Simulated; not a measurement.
## Single-point calculation, with input and output: AgI

System: AgI (P6₃mc, 4 atoms in the cell).
Method: DFT PBE, scalar-relativistic, plane waves, PAW, no spin polarisation.

The structure was made by swapping elements on the sites of another compound; it need not be a known phase. It belongs to a series of runs on one base structure; here: Cd -> Ag, Te -> I on all its sites, cell and atoms relaxed.

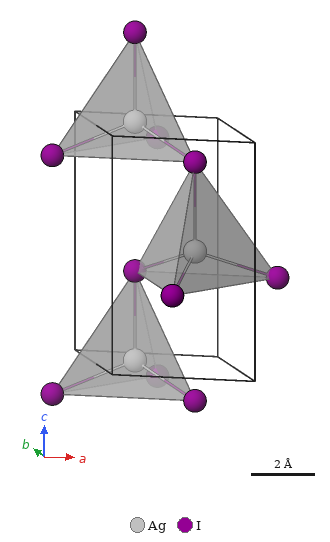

Figure 1. The input geometry (polyhedral view of the cell of the calculation, seen slightly off an axis; polyhedra are completed across the faces of the cell).

Input file
```yaml
crystal:
  lattice:
    - [4.6992567539, 0.0, 0.0]
    - [-2.3496283769, 4.0696757278, 0.0]
    - [0.0, 0.0, 7.7024105755]
  atoms:
    - { symbol: Ag, position: [0.3333333333, 0.6666666667, 0.0002204787] }
    - { symbol: Ag, position: [0.6666666667, 0.3333333333, 0.5002204787] }
    - { symbol: I, position: [0.3333333333, 0.6666666667, 0.3747795213] }
    - { symbol: I, position: [0.6666666667, 0.3333333333, 0.8747795213] }
basis:
  ecutwfc: 420
kpoints:
  mp_grid: { grid: [6, 6, 4] }
hamiltonian:
  xc: pbe
scf:
  occupations: { method: gaussian, width: 0.1 }
output:
  forces: true
  stress: true
  eigenvalues: true
```

Command:
```bash
dft run input.yaml --threads 1 --pin off --max-ram 2560MiB --backend cpu --events-out ev --progress --plain --runs-dir out
```

Log
```
Engine: dft, x86_64-unknown-linux-gnu
Pseudopotentials: kind: paw
Pseudopotential: Ag, paw, valence charge 19, recommended cutoff 420 eV (normal), Ag.paw
Pseudopotential: I, paw, valence charge 17, recommended cutoff 420 eV (normal), I.paw
Functional definition: PBE
  parameter kappa = 0.804
  parameter beta = 0.06672455060314922
  exchange = pbe_x(kappa = kappa, mu = beta*pi^2/3)
  correlation = pbe_c(beta = beta)
Crystal: 4 atoms, lattice volume = 147.304 Å³
Basis set: ecut = 420 eV, 2875 PW (Γ), exchange–correlation on 64×64×108 points (8 copies of the dense FFT grid, shifted against one another)
Bands: 44, of which v1, the nominal top of the filled ones, is band 36 counted from 1 (35 counted from 0)
Symmetry: 12 space group operations
Space group: P63mc (ITA 186), of the structure as read, at distance tolerance 5.3e-5 Å
k-points: 21 of 144 (time reversal used)
Non-local potential: Ag, projectors of the file, l = 0: 3, l = 1: 2, l = 2: 2, l = 3: 1
Non-local potential: I, projectors of the file, l = 0: 2, l = 1: 2, l = 2: 2, l = 3: 2
PAW form: soft (Blöchl's): semilocal exchange-correlation on the pseudo side does not see the compensation charge
PAW one-centre angular grid: Ag, 590 points (default); XC on 64 Gauss nodes
PAW one-centre angular grid: I, 590 points (default); XC on 64 Gauss nodes
Initial density: superposition of atomic densities (neutral atoms: chi_scale 0, normalization atom), corrected by the library's trained network
Initial wavefunctions: pseudopotential atomic-orbital guess
Functional: x = pbe(κ = 0.804, μ = 0.2195149727645171), c = pbe(β = 0.06672455060314922)
SCF iter   1: F=—  HF=-30208.008243 eV  |F-HF|=—  |Δ(HF+E_count)|=         —  Δρ=9.09e-4  dr2=2.13e-3  ethr=1.77e-3  ⟨swp⟩=8.2  Hψ=4046  notcnv=0  defer=1
preconditioner: auto → Resta (q_TF=auto, 2.421 Å⁻¹)  ε∞=4.9  [insulator: Δε(μ)=1.356 eV  Ē_g=9.347 eV  σ=0.100 eV  W_gap=1.00  n_scr=34 (ndim 8)  ℏωp=18.4 eV  f_vac=0.242  D(μ)=0.00/eV (n_scr^D=0)  ε∞_Penn≈4.9]
SCF iter   2: F=—  HF=-30208.009063 eV  |F-HF|=—  |Δ(HF+E_count)|=   8.21e-4  Δρ=6.35e-4  dr2=9.92e-4  ethr=2.96e-6  ⟨swp⟩=2.8  Hψ=1529  notcnv=0  defer=2
SCF iter   3: F=—  HF=-30208.009130 eV  |F-HF|=—  |Δ(HF+E_count)|=   6.71e-5  Δρ=4.94e-4  dr2=2.79e-4  ethr=1.38e-6  ⟨swp⟩=2.0  Hψ=1573  notcnv=0
automatic band count: iteration 3 solves 43 bands in place of 44: the levels show a gap, and the empty bands left out lie too high to hold charge; the band table lists the bands solved (type scf.n_extra_bands for more)
SCF iter   4: F=—  HF=-30208.009079 eV  |F-HF|=—  |Δ(HF+E_count)|=   5.14e-5  Δρ=1.46e-4  dr2=2.94e-5  ethr=3.88e-7  ⟨swp⟩=2.0  Hψ=1487  notcnv=0
SCF iter   5: F=—  HF=-30208.009113 eV  |F-HF|=—  |Δ(HF+E_count)|=   3.39e-5  Δρ=5.59e-5  dr2=5.83e-6  ethr=4.08e-8  ⟨swp⟩=2.0  Hψ=1187  notcnv=0
SCF iter   6: F=—  HF=-30208.009122 eV  |F-HF|=—  |Δ(HF+E_count)|=   8.74e-6  Δρ=1.19e-5  dr2=3.29e-7  ethr=8.10e-9  ⟨swp⟩=2.0  Hψ=1237  notcnv=0
SCF iter   7: F=—  HF=-30208.009122 eV  |F-HF|=—  |Δ(HF+E_count)|=   6.45e-7  Δρ=8.37e-6  dr2=1.27e-7  ethr=1.39e-10  ⟨swp⟩=10.1  Hψ=4157  notcnv=0
SCF iter   8: F=-30208.009122 eV  HF=-30208.009122 eV  |F-HF|=7.47e-9  |Δ(HF+E_count)|=   1.06e-7  Δρ=1.85e-6  dr2=5.45e-9  ethr=1.39e-10  ⟨swp⟩=5.7  Hψ=3348  notcnv=0
SCF 1 converged in 8 iterations: F = -30208.009122 eV  dr2 = 5.45e-9
  greatest PAW one-centre occupation: 1.000 electrons in one spin orbital (limit 2), on the Ag atom at site 0 (counted from 0), in its partial waves of l = 0
SCF converged after 8 iterations
Free energy (F): -30208.009122 eV
Harris-Foulkes:  -30208.009122 eV  (|F-HF|=7.47e-9)
Internal energy: -30208.009122 eV  (E = F + TS)
E sigma→0 (E₀):  -30208.009122 eV
Fermi energy:    6.456195 eV
--- Per-component energies (eV) ---
  E_band       = -1614.158731
  E_kinetic    = 1432.172210
  E_local      = -11357.079208  (includes V_loc(G=0)·N_el)
  E_nonlocal   = -15.823467
  E_hartree    = 5356.685868
  E_xc         = -621.964692
  E_vxc        = -721.604723  (∫ρ·V_xc dr)
  E_paw        = -17442.359253  (= ΣΔE_a)
  E_vpaw       = -1665.201622  (= ΣTr[D̂ρ^β])
  E_aug_tail   = 0.000539  (compensation charges beyond the density's cutoff)
  E_ewald      = -7559.641119
  E_smearing   = -0.000000  (= −TS)
  E_closure    = 0.000000  (closes the sum)
  Σ components = -30208.009122   (vs F -30208.009122, Δ=0.00e0)
--- Forces (eV/Å), atoms counted from 1 ---
  atom   1  Ag     0.00000000     0.00000000     0.00296907
  atom   2  Ag     0.00000000    -0.00000000     0.00296907
  atom   3  I      0.00000000     0.00000000    -0.00296813
  atom   4  I     -0.00000000    -0.00000000    -0.00296813
  max |Σ_I F_I| component: 1.87e-6 eV/Å
--- Stress (GPa, compression-positive) ---
       -0.257407       0.000000       0.000000
        0.000000      -0.257407       0.000000
        0.000000       0.000000      -0.325021
  P = ⅓ Tr σ = -0.2799 GPa (-2.799 kbar)
--- Band table (eV; the first three rows and the last of 21) ---
  k-point 0: bands = ["-84.5096", "-84.5096", "-48.0275", "-48.0275", "-48.0275", "-48.0275", "-48.0274", "-48.0273", "-38.8047", "-38.8045", "-38.8035", "-38.8035", "-38.8035", "-38.8035", "-38.8014", "-38.8014", "-38.8014", "-38.8014", "-6.6563", "-6.4199", "1.9807", "1.9843", "1.9843", "2.0839", "2.1125", "2.1125", "2.9586", "2.9586", "3.0363", "3.0363", "3.1150", "5.1528", "5.1528", "5.7113", "5.7712", "5.7712", "7.1362", "8.4569", "11.6553", "11.6553", "11.7845", "12.5018", "12.5018"]
  k-point 1: bands = ["-84.5096", "-84.5096", "-48.0275", "-48.0275", "-48.0275", "-48.0275", "-48.0274", "-48.0273", "-38.8047", "-38.8045", "-38.8035", "-38.8035", "-38.8035", "-38.8035", "-38.8014", "-38.8014", "-38.8014", "-38.8014", "-6.6228", "-6.4557", "1.9529", "1.9902", "1.9990", "1.9990", "2.0891", "2.0891", "2.9729", "2.9729", "3.0284", "3.0284", "3.4705", "5.1241", "5.2398", "5.2398", "5.6766", "5.6766", "7.7479", "8.4918", "11.4273", "11.7195", "11.7195", "12.2957", "12.2957"]
  k-point 2: bands = ["-84.5096", "-84.5096", "-48.0275", "-48.0275", "-48.0275", "-48.0275", "-48.0274", "-48.0274", "-38.8046", "-38.8046", "-38.8035", "-38.8035", "-38.8035", "-38.8035", "-38.8014", "-38.8014", "-38.8014", "-38.8014", "-6.5404", "-6.5404", "1.9245", "1.9245", "2.0397", "2.0397", "2.0397", "2.0397", "3.0038", "3.0038", "3.0038", "3.0038", "4.2363", "4.2363", "5.4544", "5.4544", "5.4544", "5.4544", "8.4012", "8.4012", "11.4194", "11.4194", "11.9447", "11.9447", "11.9447"]
  k-point 20: bands = ["-84.5096", "-84.5096", "-48.0275", "-48.0275", "-48.0275", "-48.0275", "-48.0273", "-48.0273", "-38.8046", "-38.8046", "-38.8036", "-38.8036", "-38.8035", "-38.8035", "-38.8014", "-38.8014", "-38.8014", "-38.8014", "-6.3589", "-6.3589", "1.9995", "1.9995", "2.1402", "2.1402", "2.3657", "2.3657", "2.9526", "2.9526", "3.1556", "3.1556", "3.2600", "3.2600", "4.0831", "4.0831", "4.7760", "4.7760", "9.6697", "9.6697", "11.5504", "11.5504", "11.6574", "11.6574", "14.0173"]
```

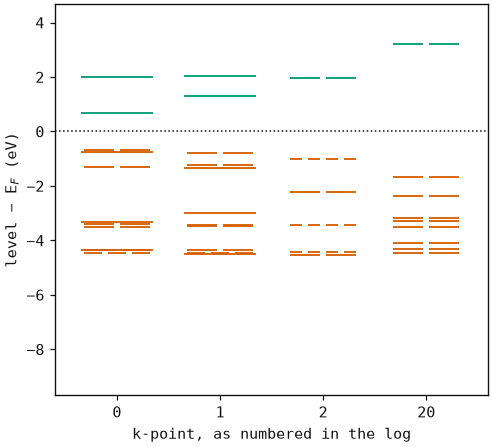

Figure 2. Kohn–Sham levels near the Fermi level (dotted) at the few k-points that the log prints; levels within 0.02 eV of each other stand side by side. Among these points the highest filled and lowest empty levels are 1.36 eV apart, which is the gap on the mesh.

Summary

```json
{"quantity": "outcome", "value": "converged"}
{"quantity": "space group (tolerance 0.01 Å)", "value": "P6₃mc (186)"}
{"quantity": "electrons treated", "value": "72"}
{"quantity": "free energy", "value": "−30208.0091 eV"}
{"quantity": "Fermi energy", "value": "6.456 eV"}
{"quantity": "gap on the k-point mesh", "value": "1.37 eV"}
{"quantity": "pressure", "value": "−0.28 GPa"}
{"quantity": "largest force (length of the vector)", "value": "0.003 eV/Å"}
{"quantity": "hardware", "value": "1 thread of Intel Xeon @ 2.50GHz (Skylake/Cascade Lake), 32 GiB of memory available, shared host"}
{"quantity": "wall time", "value": "11 s"}
{"quantity": "peak memory", "value": "0.46 GiB"}
```
